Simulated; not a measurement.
**C₉H₁₇NTi: a spread of methods and bases**

How do the results and run time of C₉H₁₇NTi respond when the settings are drawn wide?

The runs use an electronic-structure code, Gaussian basis; the settings change from run to run.

## (1) The molecule

The structure was relaxed beforehand with PBE0-D4 in a triple-zeta def2 set.

SMILES `C[N](C)[Ti]1234([CH3])([CH3])[C@H]5[C@@H]1[C@@H]2[C@@H]3[C@H]54`, 28 atoms, charge 0, spin multiplicity 1.

Atoms are counted from 1 here; the program's logs count them from 0.

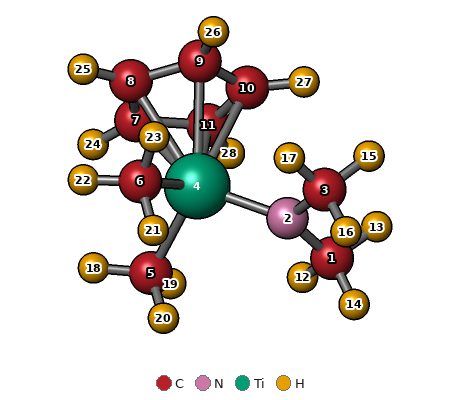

The geometry (carbon red, nitrogen pink, titanium teal, hydrogen amber); atoms are numbered from 1 in the order of the file.

Coordinates:

```xyz
28

C    -1.68941   -2.01569    0.08748
N    -0.98406   -0.97315    0.78293
C    -0.74644   -1.27964    2.16772
Ti   -0.06556    0.41121   -0.11911
C    -1.39274    1.02354   -1.62663
C    -0.14184    2.03660    1.20853
C     1.60257    0.82001   -1.81702
C     2.14137    1.26697   -0.60094
C     2.26157    0.15109    0.25831
C     1.81620   -0.99005   -0.43671
C     1.38822   -0.57321   -1.71219
H    -1.81890   -1.76209   -0.96744
H    -1.15775   -2.97869    0.14423
H    -2.69181   -2.16865    0.51242
H    -0.18741   -2.22093    2.28915
H    -1.69171   -1.38560    2.71907
H    -0.17620   -0.48261    2.65113
H    -1.14053    2.01509   -2.01401
H    -1.46621    0.33710   -2.47551
H    -2.37287    1.08008   -1.13657
H    -1.17467    2.05420    1.57837
H     0.06278    2.98537    0.70375
H     0.53376    1.95680    2.06551
H     1.35970    1.43207   -2.67170
H     2.38896    2.28619   -0.34790
H     2.61830    0.17455    1.27782
H     1.76981   -1.99573   -0.04654
H     0.95486   -1.20482   -2.47414
```

## (2) SVWN5/def2-mTZVP

This run has a point charge of 0.50 e beside it.

File in.yaml:

```yaml
crystal:
  periodic: [false, false, false]
  atoms:
    - {symbol: C, position_ang: [-1.689406, -2.015692, 0.087479]}
    - {symbol: N, position_ang: [-0.984062, -0.973148, 0.782931]}
    - {symbol: C, position_ang: [-0.746442, -1.279642, 2.167719]}
    - {symbol: Ti, position_ang: [-0.065559, 0.411206, -0.119113]}
    - {symbol: C, position_ang: [-1.392745, 1.023537, -1.626633]}
    - {symbol: C, position_ang: [-0.141842, 2.036603, 1.208534]}
    - {symbol: C, position_ang: [1.602573, 0.820008, -1.817022]}
    - {symbol: C, position_ang: [2.141374, 1.266974, -0.600942]}
    - {symbol: C, position_ang: [2.261571, 0.151093, 0.258309]}
    - {symbol: C, position_ang: [1.816196, -0.990049, -0.436710]}
    - {symbol: C, position_ang: [1.388219, -0.573213, -1.712192]}
    - {symbol: H, position_ang: [-1.818898, -1.762091, -0.967445]}
    - {symbol: H, position_ang: [-1.157749, -2.978688, 0.144230]}
    - {symbol: H, position_ang: [-2.691806, -2.168646, 0.512421]}
    - {symbol: H, position_ang: [-0.187411, -2.220927, 2.289148]}
    - {symbol: H, position_ang: [-1.691712, -1.385596, 2.719072]}
    - {symbol: H, position_ang: [-0.176197, -0.482610, 2.651127]}
    - {symbol: H, position_ang: [-1.140529, 2.015085, -2.014008]}
    - {symbol: H, position_ang: [-1.466209, 0.337099, -2.475513]}
    - {symbol: H, position_ang: [-2.372867, 1.080082, -1.136571]}
    - {symbol: H, position_ang: [-1.174671, 2.054196, 1.578370]}
    - {symbol: H, position_ang: [0.062783, 2.985369, 0.703749]}
    - {symbol: H, position_ang: [0.533764, 1.956802, 2.065506]}
    - {symbol: H, position_ang: [1.359699, 1.432073, -2.671701]}
    - {symbol: H, position_ang: [2.388964, 2.286186, -0.347902]}
    - {symbol: H, position_ang: [2.618298, 0.174551, 1.277817]}
    - {symbol: H, position_ang: [1.769814, -1.995731, -0.046544]}
    - {symbol: H, position_ang: [0.954861, -1.204821, -2.474137]}
basis:
  gaussian: {orbitals: def2-mTZVP, point_charges: [{charge: 0.50, position_ang: [7.304, -0.692, 0.858]}]}
hamiltonian: {xc: {name: SVWN5}}
output: {forces: true}
```

The run is started by

```sh
> dft run in.yaml --threads 11 --pin off --events-out ev --progress --plain --max-ram 174080MiB --backend cuda --devices 0, --max-vram 75GiB
```

What it wrote (excerpt; [...] marks lines left out):

```text
Functional definition: SVWN5
  name "SVWN5"
  cite "Dirac, Proc. Camb. Phil. Soc. 26, 376 (1930) doi:10.1017/S0305004100016108"
  cite "Slater, Phys. Rev. 81, 385 (1951) doi:10.1103/PhysRev.81.385"
  cite "Vosko, Wilk & Nusair, Can. J. Phys. 58, 1200 (1980) doi:10.1139/p80-159"
[...]
2884 factors; their error is unknown
[...]
mean field -34062.85221733 eV, -1251.7867303564 hartree, gradient 1.7e-5 eV, S^2 0.000000; 0 other end points of the search recorded, 0 dependent functions left out
[...]
reference -34062.85227640 eV, -1251.7867325270 hartree; 50, 50 occupied and 224, 224 virtual orbitals, 2884 factors
Total energy: -34062.85227640 eV, -1251.7867325270 hartree
Atom 0 at    -1.689406    -2.015692     0.087479 Å, force     0.293985     0.413718     0.225842 eV/Å
Atom 1 at    -0.984062    -0.973148     0.782931 Å, force    -0.036335    -0.134045     0.087435 eV/Å
Atom 2 at    -0.746442    -1.279642     2.167719 Å, force    -0.054412     0.148741    -0.551113 eV/Å
Atom 3 at    -0.065559     0.411206    -0.119113 Å, force    -0.115395     0.056467     0.003997 eV/Å
Atom 4 at    -1.392745     1.023537    -1.626633 Å, force     0.417321    -0.220821     0.330022 eV/Å
Atom 5 at    -0.141842     2.036603     1.208534 Å, force     0.120708    -0.442445    -0.307520 eV/Å
Atom 6 at     1.602573     0.820008    -1.817022 Å, force     0.053031    -0.244707     0.321584 eV/Å
[...]
Atom 12 at    -1.157749    -2.978688     0.144230 Å, force     0.163935    -0.277004     0.036953 eV/Å
Atom 13 at    -2.691806    -2.168646     0.512421 Å, force    -0.274143    -0.030894     0.129179 eV/Å
Atom 14 at    -0.187411    -2.220927     2.289148 Å, force     0.153207    -0.295545     0.016640 eV/Å
Atom 15 at    -1.691712    -1.385596     2.719072 Å, force    -0.269284    -0.030026     0.140816 eV/Å
Atom 16 at    -0.176197    -0.482610     2.651127 Å, force     0.166604     0.279315     0.146991 eV/Å
Atom 17 at    -1.140529     2.015085    -2.014008 Å, force     0.092427     0.268750    -0.115257 eV/Å
Atom 18 at    -1.466209     0.337099    -2.475513 Å, force    -0.016430    -0.182167    -0.252810 eV/Å
Atom 19 at    -2.372867     1.080082    -1.136571 Å, force    -0.234468    -0.009964     0.172775 eV/Å
Atom 20 at    -1.174671     2.054196     1.578370 Å, force    -0.273321    -0.038554     0.075791 eV/Å
Atom 21 at     0.062783     2.985369     0.703749 Å, force     0.076864     0.256471    -0.150939 eV/Å
Atom 22 at     0.533764     1.956802     2.065506 Å, force     0.198912    -0.006485     0.248362 eV/Å
Atom 23 at     1.359699     1.432073    -2.671701 Å, force    -0.111527     0.218687    -0.301466 eV/Å
Atom 24 at     2.388964     2.286186    -0.347902 Å, force     0.052555     0.380502     0.103057 eV/Å
Atom 25 at     2.618298     0.174551     1.277817 Å, force     0.066586     0.025918     0.399483 eV/Å
Atom 26 at     1.769814    -1.995731    -0.046544 Å, force    -0.059218    -0.375343     0.151645 eV/Å
Atom 27 at     0.954861    -1.204821    -2.474137 Å, force    -0.175394    -0.214544    -0.262188 eV/Å
Dipole moment:    -0.207300    -0.349299     0.099748 e Å
```

It took 2.8 s on 1 × H100 with 11 threads of AMD EPYC 7R13, shared host; peak host memory 0.91 GiB.

Largest force 0.576 eV/Å, dipole 2.01 D.

## (3) RPA/ANO-RCC-VTZP

This run has atoms shaken by 0.08 Å.

File in.yaml:

```yaml
crystal:
  periodic: [false, false, false]
  atoms:
    - {symbol: C, position_ang: [-1.619876, -2.080459, 0.005817]}
    - {symbol: N, position_ang: [-1.070618, -0.979788, 0.768896]}
    - {symbol: C, position_ang: [-0.586484, -1.355320, 2.145745]}
    - {symbol: Ti, position_ang: [-0.235279, 0.531650, -0.151103]}
    - {symbol: C, position_ang: [-1.472207, 1.033971, -1.582083]}
    - {symbol: C, position_ang: [-0.029725, 1.953434, 1.234946]}
    - {symbol: C, position_ang: [1.620437, 0.897322, -1.760768]}
    - {symbol: C, position_ang: [2.061903, 1.194710, -0.586015]}
    - {symbol: C, position_ang: [2.240770, 0.069597, 0.188780]}
    - {symbol: C, position_ang: [1.771936, -0.926818, -0.287889]}
    - {symbol: C, position_ang: [1.361762, -0.572085, -1.786832]}
    - {symbol: H, position_ang: [-1.883361, -1.838257, -0.995281]}
    - {symbol: H, position_ang: [-1.152402, -3.169610, 0.060671]}
    - {symbol: H, position_ang: [-2.617202, -2.133590, 0.594126]}
    - {symbol: H, position_ang: [-0.204045, -2.169936, 2.162528]}
    - {symbol: H, position_ang: [-1.735719, -1.419268, 2.800743]}
    - {symbol: H, position_ang: [-0.183407, -0.733426, 2.745437]}
    - {symbol: H, position_ang: [-1.121256, 2.113045, -1.995866]}
    - {symbol: H, position_ang: [-1.557822, 0.419240, -2.491076]}
    - {symbol: H, position_ang: [-2.462260, 1.147290, -1.021243]}
    - {symbol: H, position_ang: [-1.076433, 2.153355, 1.640702]}
    - {symbol: H, position_ang: [0.035644, 3.028562, 0.842238]}
    - {symbol: H, position_ang: [0.438999, 1.962437, 2.176267]}
    - {symbol: H, position_ang: [1.365011, 1.435871, -2.795343]}
    - {symbol: H, position_ang: [2.463577, 2.227284, -0.371750]}
    - {symbol: H, position_ang: [2.579588, 0.110952, 1.278236]}
    - {symbol: H, position_ang: [1.729331, -1.914958, -0.090328]}
    - {symbol: H, position_ang: [0.805502, -1.146357, -2.521746]}
basis:
  gaussian: {orbitals: ANO-RCC-VTZP}
hamiltonian: {xc: {name: HF}}
correlation: {method: rpa}
```

The command is unchanged.

What it wrote:

```text
Functional definition: HF
  name "HF"
  cite "Fock, Z. Phys. 61, 126 (1930) doi:10.1007/BF01340294"
  parent pbe
  exchange = exact_x
  correlation = 0
3500 factors; integrals over basis functions are off by at most 9.7e-4 eV
mean field evaluation 1: about -34217.2761 eV, gradient 7.3e1 eV
mean field evaluation 2: about -34217.5836 eV, gradient 7.3e1 eV
mean field evaluation 4: about -34230.2062 eV, gradient 1.7e1 eV
mean field evaluation 8: about -34230.9309 eV, gradient 6.5e-1 eV
mean field evaluation 16: about -34230.9342 eV, gradient 1.3e-6 eV
mean field -34230.93424768 eV, -1257.9636310417 hartree, gradient 1.3e-6 eV, S^2 0.000000; 2 other end points of the search recorded, 0 dependent functions left out
15 core orbitals not correlated: weight in the atoms' cores, before any rotation towards them, 1.000 or more for the frozen orbitals, at most 0.000 for the correlated occupied ones
reference -34230.93424768 eV, -1257.9636310417 hartree; 35, 35 occupied and 547, 547 virtual orbitals, 3500 factors
Total energy: -34303.30813397 eV, -1260.6233223059 hartree
Relativity: scalar
```

It took 18 s on 1 × H100 with 11 threads of AMD EPYC 7R13, shared host; peak host memory 6 GiB.

## (4) B2PLYP/def2-SVP

File in.yaml:

```yaml
crystal:
  periodic: [false, false, false]
  atoms:
    - {symbol: C, position_ang: [-1.689406, -2.015692, 0.087479]}
    - {symbol: N, position_ang: [-0.984062, -0.973148, 0.782931]}
    - {symbol: C, position_ang: [-0.746442, -1.279642, 2.167719]}
    - {symbol: Ti, position_ang: [-0.065559, 0.411206, -0.119113]}
    - {symbol: C, position_ang: [-1.392745, 1.023537, -1.626633]}
    - {symbol: C, position_ang: [-0.141842, 2.036603, 1.208534]}
    - {symbol: C, position_ang: [1.602573, 0.820008, -1.817022]}
    - {symbol: C, position_ang: [2.141374, 1.266974, -0.600942]}
    - {symbol: C, position_ang: [2.261571, 0.151093, 0.258309]}
    - {symbol: C, position_ang: [1.816196, -0.990049, -0.436710]}
    - {symbol: C, position_ang: [1.388219, -0.573213, -1.712192]}
    - {symbol: H, position_ang: [-1.818898, -1.762091, -0.967445]}
    - {symbol: H, position_ang: [-1.157749, -2.978688, 0.144230]}
    - {symbol: H, position_ang: [-2.691806, -2.168646, 0.512421]}
    - {symbol: H, position_ang: [-0.187411, -2.220927, 2.289148]}
    - {symbol: H, position_ang: [-1.691712, -1.385596, 2.719072]}
    - {symbol: H, position_ang: [-0.176197, -0.482610, 2.651127]}
    - {symbol: H, position_ang: [-1.140529, 2.015085, -2.014008]}
    - {symbol: H, position_ang: [-1.466209, 0.337099, -2.475513]}
    - {symbol: H, position_ang: [-2.372867, 1.080082, -1.136571]}
    - {symbol: H, position_ang: [-1.174671, 2.054196, 1.578370]}
    - {symbol: H, position_ang: [0.062783, 2.985369, 0.703749]}
    - {symbol: H, position_ang: [0.533764, 1.956802, 2.065506]}
    - {symbol: H, position_ang: [1.359699, 1.432073, -2.671701]}
    - {symbol: H, position_ang: [2.388964, 2.286186, -0.347902]}
    - {symbol: H, position_ang: [2.618298, 0.174551, 1.277817]}
    - {symbol: H, position_ang: [1.769814, -1.995731, -0.046544]}
    - {symbol: H, position_ang: [0.954861, -1.204821, -2.474137]}
basis:
  gaussian: {orbitals: def2-SVP}
hamiltonian: {xc: {name: B2PLYP}}
```

The run is started by

```sh
> dft run in.yaml --threads 11 --pin off --events-out ev --progress --plain --max-ram 174080MiB --backend cpu
```

What it wrote (excerpt; [...] marks lines left out):

```text
Functional definition: B2PLYP
  name "B2PLYP"
  cite "Grimme, J. Chem. Phys. 124, 034108 (2006) doi:10.1063/1.2148954"
  cite "Becke, Phys. Rev. A 38, 3098 (1988) doi:10.1103/PhysRevA.38.3098"
  cite "Lee, Yang & Parr, Phys. Rev. B 37, 785 (1988) doi:10.1103/PhysRevB.37.785"
[...]
2683 factors; integrals over basis functions are off by at most 1.5e-3 eV
[...]
mean field -34170.61104976 eV, -1255.7467944065 hartree, gradient 2.7e-6 eV, S^2 0.000000; 0 other end points of the search recorded, 0 dependent functions left out
15 core orbitals not correlated: weight in the atoms' cores, before any rotation towards them, 1.000 or more for the frozen orbitals, at most 0.000 for the correlated occupied ones
reference -34170.61128250 eV, -1255.7468029598 hartree; 35, 35 occupied and 206, 206 virtual orbitals, 2683 factors
second order -60.33264574 eV of doubles, -0.00000000 eV of singles
Total energy: -34186.90109685 eV, -1256.3454425956 hartree
```

It took 6.5 s on 11 threads of AMD EPYC 7R13, shared host; peak memory 1.2 GiB.

## (5) revPBE/cc-pVTZ

This run has charge +1, multiplicity 2.

Edit in.yaml of step 4 so:

```diff
@@ -32,3 +32,5 @@
 basis:
-  gaussian: {orbitals: def2-SVP}
-hamiltonian: {xc: {name: B2PLYP}}
+  gaussian: {orbitals: cc-pVTZ}
+total_charge: 1
+magnetization: {spin_polarized: true, initial_magnetization: 1}
+hamiltonian: {xc: {name: revPBE}}
```

The run is started by

```sh
> dft run in.yaml --threads 11 --pin off --events-out ev --progress --plain --max-ram 174080MiB --backend cuda --devices 0, --max-vram 75GiB
```

What it wrote:

```text
Functional definition: revPBE
  name "revPBE"
  cite "Zhang & Yang, Phys. Rev. Lett. 80, 890 (1998) doi:10.1103/PhysRevLett.80.890"
  cite "Perdew, Burke & Ernzerhof, Phys. Rev. Lett. 77, 3865 (1996) doi:10.1103/PhysRevLett.77.3865"
  parameter kappa = 1.245
  parameter beta = 0.06672455060314922
  exchange = pbe_x(kappa = kappa, mu = beta*pi^2/3)
  correlation = pbe_c(beta = beta)
3178 factors; their error is unknown
mean field evaluation 1: about -34164.1324 eV, gradient 9.7e1 eV
mean field evaluation 2: about -33860.6533 eV, gradient 3.2e2 eV
mean field evaluation 4: about -34068.6212 eV, gradient 2.2e2 eV
mean field evaluation 8: about -34207.4052 eV, gradient 3.6e-2 eV
mean field evaluation 16: about -34207.3345 eV, gradient 1.7e-4 eV
mean field evaluation 32: about -34206.7011 eV, gradient 7.5e0 eV
mean field -34207.33454797 eV, -1257.0963580739 hartree, gradient 7.9e-6 eV, S^2 0.756749; 10 other end points of the search recorded, 0 dependent functions left out
reference -34207.33463623 eV, -1257.0963613174 hartree; 50, 49 occupied and 556, 557 virtual orbitals, 3178 factors
Total energy: -34207.33463623 eV, -1257.0963613174 hartree
```

Run time: 9 s. Hardware: 1 × H100 with 11 threads of AMD EPYC 7R13, shared host; peak host memory 1.4 GiB.

⟨S²⟩ 0.757.

## (6) wB97X/STO-3G

Set apart from the defaults: the search for lower states set to full.

Edit in.yaml of step 5 so:

```diff
@@ -32,5 +32,5 @@
 basis:
-  gaussian: {orbitals: cc-pVTZ}
-total_charge: 1
-magnetization: {spin_polarized: true, initial_magnetization: 1}
-hamiltonian: {xc: {name: revPBE}}
+  gaussian: {orbitals: STO-3G}
+hamiltonian: {xc: {name: wB97X}}
+scf: {lower_state_search: full}
+output: {forces: true}
```

The run is started by

```sh
> dft run in.yaml --threads 11 --pin off --events-out ev --progress --plain --max-ram 174080MiB --backend cpu
```

What it wrote:

```text
Functional definition: wB97X
  name "wB97X"
  cite "Chai & Head-Gordon, J. Chem. Phys. 128, 084106 (2008) doi:10.1063/1.2834918"
  cite "Becke, J. Chem. Phys. 107, 8554 (1997) doi:10.1063/1.475007"
  parameter omega = 0.3/bohr
  parameter cx = 0.157706
  parameter cx1 = 0.726479
  parameter cx2 = 1.04760
  parameter cx3 = -5.70635
  parameter cx4 = 13.2794
  parameter css1 = -4.33879
  parameter css2 = 18.2308
  parameter css3 = -31.7430
  parameter css4 = 17.2901
  parameter cos1 = 2.37031
  parameter cos2 = -11.3995
  parameter cos3 = 6.58405
  parameter cos4 = -3.78132
  # The coefficients of nought are those of the uniform gas.
  exchange = spin_sum(e_x_unif_sr(omega)*poly(b97_u_x, 1 - cx, cx1, cx2, cx3, cx4)) + cx*exact_x_sr(omega)
      + exact_x_lr(omega)
  correlation = spin_sum(e_c_pw_same_spin*poly(b97_u_same, 1, css1, css2, css3, css4))
      + integral(e_c_pw_opposite_spin*poly(b97_u_opposite, 1, cos1, cos2, cos3, cos4))
1206 factors; integrals over basis functions are off by at most 6.4e-5 eV
421 factors; integrals over basis functions are off by at most 1.5e-6 eV
mean field evaluation 1: about -33842.2403 eV, gradient 2.9e1 eV
mean field evaluation 2: about -33842.0500 eV, gradient 2.9e1 eV
mean field evaluation 4: about -33844.8503 eV, gradient 3.1e0 eV
mean field evaluation 8: about -33844.8847 eV, gradient 6.5e-2 eV
mean field evaluation 16: about -33844.8848 eV, gradient 3.7e-5 eV
mean field evaluation 32: about -33844.8848 eV, gradient 4.2e-3 eV
mean field evaluation 64: about -33844.8848 eV, gradient 2.3e-2 eV
mean field -33844.88477194 eV, -1243.7765744818 hartree, gradient 3.7e-5 eV, S^2 0.000000; 3 other end points of the search recorded, 0 dependent functions left out
the calculation of the forces begins
reference -33844.88474119 eV, -1243.7765733520 hartree; 50, 50 occupied and 35, 35 virtual orbitals, 1206 factors
Total energy: -33844.88474119 eV, -1243.7765733520 hartree
Atom 0 at    -1.689406    -2.015692     0.087479 Å, force    -0.971431    -1.315352    -0.601350 eV/Å
Atom 1 at    -0.984062    -0.973148     0.782931 Å, force     1.139302     2.372613    -1.360799 eV/Å
Atom 2 at    -0.746442    -1.279642     2.167719 Å, force     0.058231    -0.514546     1.666491 eV/Å
Atom 3 at    -0.065559     0.411206    -0.119113 Å, force     1.944204    -0.304915    -0.740368 eV/Å
Atom 4 at    -1.392745     1.023537    -1.626633 Å, force    -0.000172    -0.214789     0.505748 eV/Å
Atom 5 at    -0.141842     2.036603     1.208534 Å, force    -0.281004    -0.446038    -0.147983 eV/Å
Atom 6 at     1.602573     0.820008    -1.817022 Å, force    -0.348817     0.396439    -0.275902 eV/Å
Atom 7 at     2.141374     1.266974    -0.600942 Å, force    -0.164605     0.557571     0.153608 eV/Å
Atom 8 at     2.261571     0.151093     0.258309 Å, force    -0.207440     0.070031     0.893120 eV/Å
Atom 9 at     1.816196    -0.990049    -0.436710 Å, force    -0.251998    -0.574580     0.327967 eV/Å
Atom 10 at     1.388219    -0.573213    -1.712192 Å, force    -0.766315    -0.384989    -0.355030 eV/Å
Atom 11 at    -1.818898    -1.762091    -0.967445 Å, force    -0.002394     0.111909    -0.334355 eV/Å
Atom 12 at    -1.157749    -2.978688     0.144230 Å, force     0.095272    -0.249940    -0.006380 eV/Å
Atom 13 at    -2.691806    -2.168646     0.512421 Å, force    -0.277678    -0.114262     0.107252 eV/Å
Atom 14 at    -0.187411    -2.220927     2.289148 Å, force     0.129414    -0.222413     0.071785 eV/Å
Atom 15 at    -1.691712    -1.385596     2.719072 Å, force    -0.238138    -0.083140     0.195685 eV/Å
Atom 16 at    -0.176197    -0.482610     2.651127 Å, force     0.198782     0.267906     0.109929 eV/Å
Atom 17 at    -1.140529     2.015085    -2.014008 Å, force    -0.084555     0.075483    -0.040124 eV/Å
Atom 18 at    -1.466209     0.337099    -2.475513 Å, force    -0.092312    -0.009989    -0.067843 eV/Å
Atom 19 at    -2.372867     1.080082    -1.136571 Å, force    -0.173485     0.127882    -0.300691 eV/Å
Atom 20 at    -1.174671     2.054196     1.578370 Å, force     0.046060     0.306087     0.198842 eV/Å
Atom 21 at     0.062783     2.985369     0.703749 Å, force    -0.051944     0.104257     0.037289 eV/Å
Atom 22 at     0.533764     1.956802     2.065506 Å, force    -0.016582     0.050186     0.101039 eV/Å
Atom 23 at     1.359699     1.432073    -2.671701 Å, force    -0.073064     0.301049    -0.450815 eV/Å
Atom 24 at     2.388964     2.286186    -0.347902 Å, force     0.175342     0.505701     0.108222 eV/Å
Atom 25 at     2.618298     0.174551     1.277817 Å, force     0.261848    -0.006319     0.424694 eV/Å
Atom 26 at     1.769814    -1.995731    -0.046544 Å, force     0.047846    -0.503166     0.163821 eV/Å
Atom 27 at     0.954861    -1.204821    -2.474137 Å, force    -0.094368    -0.302673    -0.383850 eV/Å
Dipole moment:     0.204092    -0.369761     0.040971 e Å
```

Wall time 6 s (11 threads of AMD EPYC 7R13, shared host); peak memory 0.54 GiB.

Largest force 2.963 eV/Å, dipole 2.04 D.

## (7) SVWN5/def2-SVPD

Set apart from the defaults: multiplicity 3, high accuracy.

Edit in.yaml of step 6 so:

```diff
@@ -32,5 +32,5 @@
 basis:
-  gaussian: {orbitals: STO-3G}
-hamiltonian: {xc: {name: wB97X}}
-scf: {lower_state_search: full}
-output: {forces: true}
+  gaussian: {orbitals: def2-SVPD}
+magnetization: {spin_polarized: true, initial_magnetization: 2}
+hamiltonian: {xc: {name: SVWN5}}
+accuracy: high
```

The run is started by

```sh
> dft run in.yaml --threads 11 --pin off --events-out ev --progress --plain --max-ram 174080MiB --backend cuda --devices 0, --max-vram 75GiB
```

What it wrote (excerpt; [...] marks lines left out):

```text
Functional definition: SVWN5
  name "SVWN5"
  cite "Dirac, Proc. Camb. Phil. Soc. 26, 376 (1930) doi:10.1017/S0305004100016108"
  cite "Slater, Phys. Rev. 81, 385 (1951) doi:10.1103/PhysRev.81.385"
  cite "Vosko, Wilk & Nusair, Can. J. Phys. 58, 1200 (1980) doi:10.1139/p80-159"
[...]
7669 factors; integrals over basis functions are off by at most 1.3e-8 eV
[...]
mean field -34046.75239539 eV, -1251.1950728129 hartree, gradient 2.1e-8 eV, S^2 2.002881; 16 other end points of the search recorded, 0 dependent functions left out
reference -34046.75240369 eV, -1251.1950731181 hartree; 51, 49 occupied and 319, 321 virtual orbitals, 7669 factors
Total energy: -34046.75240369 eV, -1251.1950731181 hartree
```

It took 42 s on 1 × H100 with 11 threads of AMD EPYC 7R13, shared host; peak host memory 1.9 GiB.

⟨S²⟩ 2.003.

(Continued in part 2 of 2.)
